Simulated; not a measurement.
# Ta6H: single-point calculation

The run: single-point calculation of Ta6H (slab, 14 atoms in the cell). Method and program: DFT PBE+D3(BJ), scalar-relativistic, plane waves, PAW, no spin polarisation.

The structure derives from an entry of the Crystallography Open Database. It belongs to a series of runs on one base structure; here: the whole at its places in the relaxed adsorbed structure. Figures and captions count atoms from 1; the log counts them from 0 in places.

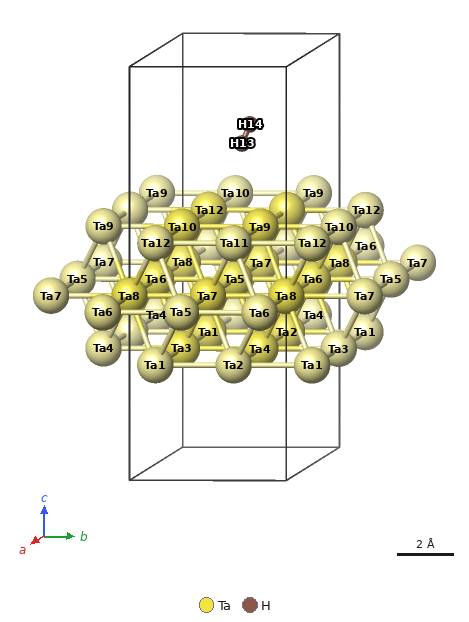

The structure (ball-and-stick view of the cell of the calculation, with the vacuum cut short, seen slightly off an axis; neighbours outside the cell are drawn fainter; atoms are numbered from 1 in the order of the input). An atom can appear more than once, as a periodic image. Near neighbours in the periodic cell (some may lie outside the picture): Ta has 6 Ta at 2.80 to 2.85 Å; Ta has 8 Ta at 2.80 to 2.85 Å; H has 1 H at 0.75 Å.

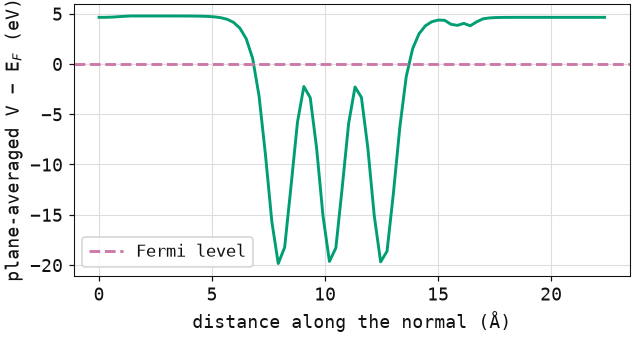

Plane average of the electrostatic potential energy of an electron across the cell, from the Fermi level. The vacuum level lies 4.63 eV above the Fermi level on the upper side and 4.77 eV on the lower.

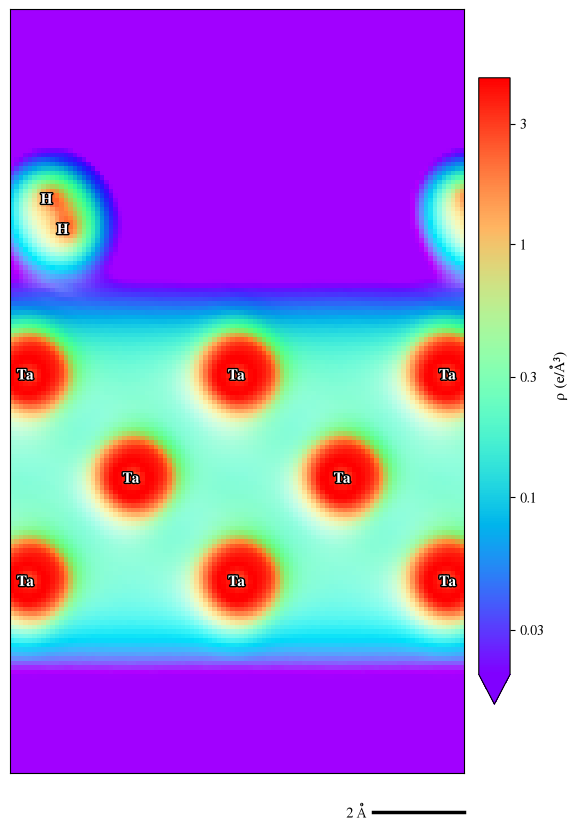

Valence charge density (pseudo) on the (110) plane of the calculation cell, a cut from vacuum to vacuum. Atoms in the plane: Ta and H. H–H (0.75 Å): the density is about 1.8 e/Å³ at the midpoint. The density dies away to nearly zero in the vacuum. The fields are those of the smooth PAW valence density.

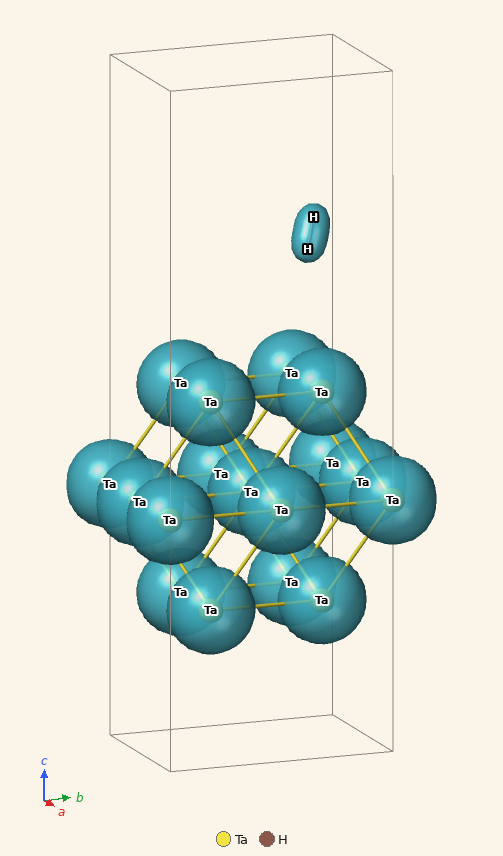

Isosurface of the valence charge density (pseudo) at 0.8 e/Å³ (cyan), seen slightly off an axis. Sticks mark near contacts. At this value the density breaks into separate islands; it holds about 65 % of the electrons treated as valence (semicore included). It is pinched off along the Ta–Ta (2.80 Å) and Ta–Ta (2.84 Å) contacts. On the grid the lowest density along these lines, outside the cores, is 1.8 e/Å³ (H–H, 0.75 Å), 0.34 e/Å³ (Ta–Ta, 2.80 Å) and 0.31 e/Å³ (Ta–Ta, 2.84 Å).

The input that produced these results follows, with the program's output.

Input:
```yaml
crystal:
  lattice:
    - [5.6896945747, 0.0, 0.0]
    - [-1.8965648582, 5.3642954889, 0.0]
    - [0.0, 0.0, 22.6456161668]
  atoms:
    - { symbol: Ta, position: [0.25, 0.25, 0.3532692571] }
    - { symbol: Ta, position: [0.25, 0.75, 0.3532692571] }
    - { symbol: Ta, position: [0.75, 0.25, 0.3532692571] }
    - { symbol: Ta, position: [0.75, 0.75, 0.3532692571] }
    - { symbol: Ta, position: [0.4999451835, 0.5000007182, 0.4535943898] }
    - { symbol: Ta, position: [0.5000627012, -6.99057e-05, 0.4535339286] }
    - { symbol: Ta, position: [-2.93863e-05, 0.5000256718, 0.4535517651] }
    - { symbol: Ta, position: [-8.1584e-06, 4.87281e-05, 0.4535938338] }
    - { symbol: Ta, position: [0.7494814187, 0.7505055677, 0.553914584] }
    - { symbol: Ta, position: [0.7506106246, 0.2495617002, 0.5537099117] }
    - { symbol: Ta, position: [0.2504239664, 0.7493780276, 0.5537091045] }
    - { symbol: Ta, position: [0.2494341356, 0.2505519215, 0.5537562665] }
    - { symbol: H, position: [0.8365662166, 0.6621244109, 0.6953041652] }
    - { symbol: H, position: [0.7973771587, 0.6993522381, 0.7246699344] }
basis:
  ecutwfc: 420
kpoints:
  mp_grid: { grid: [4, 4, 1] }
hamiltonian:
  xc: pbe
  dispersion: d3bj
scf:
  occupations: { method: gaussian, width: 0.1 }
output:
  forces: true
  eigenvalues: true
  write_density: true
  volumetric_format: npy
efield:
  axis: 3
  dipole_correction: true
  ramp_width: 0.04
```

Command:
```bash
dft run input.yaml --threads 4 --pin off --max-ram 10240MiB --backend cpu --events-out ev --progress --plain --runs-dir out
```

Log:
```
Engine: dft, x86_64-unknown-linux-gnu
Pseudopotentials: kind: paw
Pseudopotential: Ta, paw, valence charge 13, recommended cutoff 420 eV (normal), Ta.paw
Pseudopotential: H, paw, valence charge 1, recommended cutoff 420 eV (normal), H.paw
Functional definition: PBE
  parameter kappa = 0.804
  parameter beta = 0.06672455060314922
  exchange = pbe_x(kappa = kappa, mu = beta*pi^2/3)
  correlation = pbe_c(beta = beta)
Crystal: 14 atoms, lattice volume = 691.171 Å³
Basis set: ecut = 420 eV, 13523 PW (Γ), exchange–correlation on 80×80×320 points (8 copies of the dense FFT grid, shifted against one another)
Bands: 95, of which v1, the nominal top of the filled ones, is band 79 counted from 1 (78 counted from 0)
Symmetry: 1 space group operations
Space group: P1 (ITA 1), of the structure as read, at distance tolerance 8.8e-5 Å
k-points: 10 of 16 (time reversal used)
Non-local potential: Ta, projectors of the file, l = 0: 3, l = 1: 2, l = 2: 2, l = 3: 1
Non-local potential: H, projectors of the file, l = 0: 2, l = 1: 1
PAW form: soft (Blöchl's): semilocal exchange-correlation on the pseudo side does not see the compensation charge
PAW one-centre angular grid: Ta, 590 points (default); XC on 64 Gauss nodes
PAW one-centre angular grid: H, 110 points (default); XC on 64 Gauss nodes
Initial density: superposition of atomic densities (neutral atoms: chi_scale 0, normalization atom), corrected by the library's trained network
Initial wavefunctions: pseudopotential atomic-orbital guess
Functional: x = pbe(κ = 0.804, μ = 0.2195149727645171), c = pbe(β = 0.06672455060314922)
SCF iter   1: F=—  HF=-119214.974727 eV  |F-HF|=—  |Δ(HF+E_count)|=         —  Δρ=3.92e-3  dr2=7.32e-1  ethr=1.77e-3  p=0.000 e·Å  D=7.78e-5 V/Å  ΔV_dip=-0.00 eV  dr2_dipole=8.90e-2  V_vac-E_F(+/−)=4.80/4.81 eV  ⟨swp⟩=10.3  Hψ=4345  notcnv=0
efield: sawtooth ramp at fractional position 0.0190 (placed from the atoms, in the widest stretch of the axis that holds none; the zero of the levels goes with the place), width 0.0400; the density the first Hamiltonian is built on has a dipole p = 0.000 e·Å; the dipole correction subtracts the counter field D = 7.78e-5 V/Å, which shifts the + side's vacuum level by -0.00 eV against the − side's; the planar-averaged density in the ramp window peaks in size at 6.6e-5 e/Å³
preconditioner: auto → LDOS  [metal: Δε(μ)=0.040 eV  Ē_g=3.702 eV  σ=0.100 eV  W_gap=0.22  n_scr=102 (ndim 8)  ℏωp=11.1 eV  f_vac=0.579  D(μ)=15.60/eV (n_scr^D=90)  β→1.0]
SCF iter   2: F=—  HF=-119214.927874 eV  |F-HF|=—  |Δ(HF+E_count)|=   4.69e-2  Δρ=1.50e-3  dr2=3.49e-2  ethr=4.63e-4  p=0.021 e·Å  D=5.41e-3 V/Å  ΔV_dip=-0.12 eV  dr2_dipole=3.41e-3  V_vac-E_F(+/−)=4.61/4.74 eV  ⟨swp⟩=2.5  Hψ=1368  notcnv=0  defer=28
SCF iter   3: F=—  HF=-119214.926131 eV  |F-HF|=—  |Δ(HF+E_count)|=   1.74e-3  Δρ=4.42e-4  dr2=7.93e-3  ethr=2.21e-5  p=0.020 e·Å  D=5.27e-3 V/Å  ΔV_dip=-0.12 eV  dr2_dipole=1.60e-4  V_vac-E_F(+/−)=4.65/4.77 eV  ⟨swp⟩=2.7  Hψ=1651  notcnv=0  defer=28
SCF iter   4: F=—  HF=-119214.925881 eV  |F-HF|=—  |Δ(HF+E_count)|=   2.50e-4  Δρ=1.50e-4  dr2=1.87e-4  ethr=5.02e-6  p=0.022 e·Å  D=5.67e-3 V/Å  ΔV_dip=-0.13 eV  dr2_dipole=7.54e-6  V_vac-E_F(+/−)=4.63/4.76 eV  ⟨swp⟩=2.0  Hψ=1183  notcnv=0  defer=28
SCF iter   5: F=—  HF=-119214.925945 eV  |F-HF|=—  |Δ(HF+E_count)|=   6.38e-5  Δρ=5.40e-5  dr2=2.55e-5  ethr=1.19e-7  p=0.022 e·Å  D=5.83e-3 V/Å  ΔV_dip=-0.13 eV  dr2_dipole=7.61e-7  V_vac-E_F(+/−)=4.63/4.76 eV  ⟨swp⟩=2.4  Hψ=1624  notcnv=0  defer=28
SCF iter   6: F=—  HF=-119214.925500 eV  |F-HF|=—  |Δ(HF+E_count)|=   4.45e-4  Δρ=1.44e-5  dr2=2.51e-6  ethr=1.61e-8  p=0.023 e·Å  D=5.90e-3 V/Å  ΔV_dip=-0.13 eV  dr2_dipole=4.02e-8  V_vac-E_F(+/−)=4.63/4.76 eV  ⟨swp⟩=2.2  Hψ=1653  notcnv=0  defer=25
SCF iter   7: F=—  HF=-119214.925501 eV  |F-HF|=—  |Δ(HF+E_count)|=   8.29e-7  Δρ=4.46e-6  dr2=2.46e-7  ethr=1.59e-9  p=0.023 e·Å  D=5.91e-3 V/Å  ΔV_dip=-0.13 eV  dr2_dipole=1.28e-8  V_vac-E_F(+/−)=4.63/4.76 eV  ⟨swp⟩=3.1  Hψ=1734  notcnv=0  defer=25
SCF iter   8: F=-119214.925501 eV  HF=-119214.925501 eV  |F-HF|=5.23e-8  |Δ(HF+E_count)|=   1.06e-7  Δρ=1.53e-6  dr2=2.38e-8  ethr=6.33e-11  p=0.023 e·Å  D=5.92e-3 V/Å  ΔV_dip=-0.13 eV  dr2_dipole=9.95e-16  V_vac-E_F(+/−)=4.63/4.76 eV  ⟨swp⟩=15.3  Hψ=4515  notcnv=0
SCF 1 converged in 8 iterations: F = -119214.925501 eV  dr2 = 2.38e-8
  greatest PAW one-centre occupation: 1.000 electrons in one spin orbital (limit 2), on the Ta atom at site 11 (counted from 0), in its partial waves of l = 0
SCF converged after 8 iterations
Free energy (F): -119214.925501 eV
Harris-Foulkes:  -119214.925501 eV  (|F-HF|=5.23e-8)
Internal energy: -119214.847074 eV  (E = F + TS)
E sigma→0 (E₀):  -119214.886287 eV
Entropy (-TS):   -0.078427 eV (-5.602 meV/atom)
Fermi energy:    2.859364 eV
Dipole field:    D = 0.005920 V/Å  (p = 0.022614 e·Å, saw-weighted, corrected)
Work function:   Φ+ = 4.6310 eV   Φ− = 4.7650 eV
Levels:          The Fermi level and band energies are counted from a zero that moves with the ramp; work functions are not
--- Per-component energies (eV) ---
  E_band       = -3738.149163
  E_kinetic    = 4404.376392
  E_local      = -142630.311423  (includes V_loc(G=0)·N_el)
  E_nonlocal   = 186.178191
  E_hartree    = 69055.719320
  E_xc         = -2627.937509
  E_vxc        = -2456.280976  (∫ρ·V_xc dr)
  E_paw        = -100760.020126  (= ΣΔE_a)
  E_vpaw       = -1355.325139  (= ΣTr[D̂ρ^β])
  E_aug_tail   = -0.000654  (compensation charges beyond the density's cutoff)
  E_efield     = 0.000067  (sawtooth field / dipole correction)
  E_vefield    = 1.741117  (∫n·V_field dr)
  E_ewald      = 53162.355008
  E_disp       = -5.206340  (pairwise vdW)
  E_smearing   = -0.078427  (= −TS)
  E_closure    = -0.000000  (closes the sum)
  Σ components = -119214.925501   (vs F -119214.925501, Δ=0.00e0)
--- Forces (eV/Å), atoms counted from 1 ---
  atom   1  Ta     0.00422334    -0.00303639    -0.00859663
  atom   2  Ta    -0.00408297     0.00290556     0.00107511
  atom   3  Ta    -0.00414291     0.00280526     0.00113354
  atom   4  Ta     0.00382036    -0.00279587     0.00236096
  atom   5  Ta     0.00085973     0.00132220    -0.00031992
  atom   6  Ta    -0.00534899     0.00387542     0.00145467
  atom   7  Ta     0.00481994    -0.00359571    -0.00090908
  atom   8  Ta    -0.00088541    -0.00117938    -0.00023347
  atom   9  Ta     0.00334072    -0.00244250    -0.00335276
  atom  10  Ta    -0.00575581     0.00382865     0.00166249
  atom  11  Ta    -0.00548016     0.00412028     0.00171711
  atom  12  Ta     0.00739389    -0.00514922     0.00038143
  atom  13  H      0.00026455    -0.00038104    -0.00242003
  atom  14  H      0.00097316    -0.00027685     0.00612583
  max |Σ_I F_I| component: 7.92e-5 eV/Å
--- Band table (eV; the first three rows and the last of 10) ---
  k-point 0: bands = ["-64.6030", "-64.5946", "-64.5348", "-64.5339", "-64.5333", "-64.5302", "-64.4923", "-64.4871", "-64.2611", "-64.2073", "-64.2061", "-64.1560", "-31.6435", "-31.6433", "-31.6375", "-31.5922", "-31.5594", "-31.5371", "-31.5369", "-31.5219", "-31.5217", "-31.2738", "-31.2650", "-31.2632", "-31.2416", "-31.1517", "-31.1493", "-31.1490", "-31.0772", "-30.9172", "-30.9154", "-30.8137", "-30.8126", "-30.7937", "-30.7588", "-30.7217", "-30.6475", "-30.6473", "-30.5682", "-30.5212", "-30.5201", "-30.5149", "-30.5038", "-30.5020", "-30.3464", "-30.3430", "-30.3427", "-30.2951", "-4.5649", "-3.0097", "-2.7871", "-1.8320", "-1.3087", "-1.3076", "-1.1616", "-1.1559", "-1.1558", "-0.8627", "-0.6931", "-0.2630", "-0.2625", "-0.2483", "1.1184", "1.2554", "1.2576", "1.2577", "1.2890", "1.2897", "1.3517", "1.3523", "1.7216", "2.0385", "2.3900", "2.5674", "2.6086", "2.6102", "3.0595", "3.3493", "3.3982", "3.3997", "3.9779", "4.0190", "4.0701", "4.0720", "4.5002", "4.5023", "4.7012", "5.4676", "5.4780", "5.4977", "5.7163", "6.1066", "6.2007", "6.2716", "6.3684"]
  k-point 1: bands = ["-64.5929", "-64.5856", "-64.5442", "-64.5415", "-64.5280", "-64.5253", "-64.4984", "-64.4937", "-64.2531", "-64.2147", "-64.1993", "-64.1634", "-31.6043", "-31.5628", "-31.5522", "-31.5432", "-31.5082", "-31.5028", "-31.4849", "-31.4672", "-31.3921", "-31.2936", "-31.2874", "-31.2737", "-31.2070", "-31.1671", "-31.1648", "-31.1308", "-31.0977", "-30.9478", "-30.8790", "-30.8602", "-30.8594", "-30.8509", "-30.7618", "-30.7463", "-30.7250", "-30.6427", "-30.5871", "-30.5772", "-30.5417", "-30.5331", "-30.5265", "-30.5014", "-30.4429", "-30.4397", "-30.3427", "-30.3268", "-4.0652", "-2.9443", "-2.3658", "-1.6433", "-1.3183", "-1.0970", "-0.9035", "-0.8114", "-0.7447", "-0.4734", "-0.4608", "-0.1923", "0.2067", "0.3290", "1.1322", "1.2066", "1.3234", "1.3888", "1.3973", "1.4576", "1.4944", "1.6544", "1.7007", "2.0684", "2.1777", "2.2412", "2.3440", "2.3909", "2.7398", "2.8900", "2.9174", "3.3161", "3.4171", "3.4353", "3.5084", "3.5311", "3.7303", "4.1883", "4.4997", "4.6223", "4.7117", "5.4345", "5.4726", "5.8218", "5.9798", "6.0047", "6.0999"]
  k-point 2: bands = ["-64.5692", "-64.5678", "-64.5650", "-64.5623", "-64.5137", "-64.5126", "-64.5110", "-64.5082", "-64.2341", "-64.2337", "-64.1815", "-64.1812", "-31.5170", "-31.5162", "-31.4731", "-31.4721", "-31.4668", "-31.4656", "-31.3950", "-31.3944", "-31.3335", "-31.3319", "-31.2210", "-31.2200", "-31.1279", "-31.1273", "-31.1075", "-31.1062", "-31.0583", "-31.0577", "-31.0288", "-31.0281", "-30.9527", "-30.9517", "-30.7290", "-30.7279", "-30.6701", "-30.6697", "-30.6207", "-30.6206", "-30.6150", "-30.6140", "-30.5513", "-30.5509", "-30.5070", "-30.5065", "-30.3393", "-30.3390", "-2.9630", "-2.8210", "-2.7885", "-1.4218", "-1.4119", "-0.3065", "-0.3046", "-0.2850", "-0.2834", "-0.1649", "-0.1644", "0.4252", "0.4255", "1.0718", "1.0746", "1.0890", "1.0898", "1.3150", "1.3215", "1.4221", "1.4234", "1.8508", "1.8549", "2.1553", "2.1664", "2.1888", "2.1944", "2.3547", "2.3601", "2.4504", "2.4603", "2.6070", "2.6100", "3.0245", "3.0260", "3.2379", "3.2408", "4.2606", "4.2637", "4.6241", "4.6429", "4.6765", "4.6844", "4.7910", "4.8247", "5.8996", "5.9004"]
  k-point 9: bands = ["-64.5491", "-64.5469", "-64.5432", "-64.5394", "-64.5348", "-64.5339", "-64.5324", "-64.5303", "-64.2095", "-64.2083", "-64.2072", "-64.2059", "-31.4438", "-31.4403", "-31.3840", "-31.3833", "-31.3784", "-31.3780", "-31.2030", "-31.1984", "-31.1583", "-31.1570", "-31.1508", "-31.1486", "-31.0821", "-31.0732", "-31.0661", "-31.0643", "-31.0635", "-31.0551", "-31.0376", "-31.0363", "-31.0256", "-31.0198", "-30.9436", "-30.9364", "-30.7924", "-30.7910", "-30.7906", "-30.7901", "-30.6237", "-30.6212", "-30.5719", "-30.5701", "-30.5582", "-30.5561", "-30.5316", "-30.5291", "-2.9264", "-2.2750", "-2.2649", "-0.7569", "-0.7553", "-0.7315", "-0.7204", "-0.0718", "-0.0694", "0.2666", "0.2683", "1.2297", "1.2337", "1.2370", "1.2384", "1.2507", "1.2535", "1.4513", "1.4560", "1.6119", "1.6285", "1.9928", "1.9954", "2.0274", "2.0290", "2.6226", "2.6346", "2.6723", "2.6831", "2.7493", "2.7707", "2.9141", "2.9472", "2.9628", "2.9697", "3.3752", "3.3830", "3.7626", "3.7866", "3.8915", "3.8942", "4.6220", "4.6359", "4.7856", "4.8291", "5.0090", "5.0401"]
```

Summary:

```json
{"quantity": "outcome", "value": "converged"}
{"quantity": "electrons treated", "value": "158"}
{"quantity": "free energy", "value": "−119214.9255 eV"}
{"quantity": "work function, top face", "value": "4.63 eV"}
{"quantity": "work function, bottom face", "value": "4.77 eV"}
{"quantity": "Fermi energy", "value": "2.859 eV"}
{"quantity": "gap on the k-point mesh", "value": "none (metallic)"}
{"quantity": "work function (upper face)", "value": "4.63 eV"}
{"quantity": "largest force (length of the vector)", "value": "0.010 eV/Å"}
{"quantity": "hardware", "value": "4 threads of Intel Xeon @ 2.50GHz (Skylake/Cascade Lake), 189 GiB of memory available, shared host"}
{"quantity": "wall time", "value": "25 s (CPU time 92 s)"}
{"quantity": "peak memory", "value": "1.6 GiB"}
```

Remarks:

Spin–orbit coupling is left out, which matters for Ta.
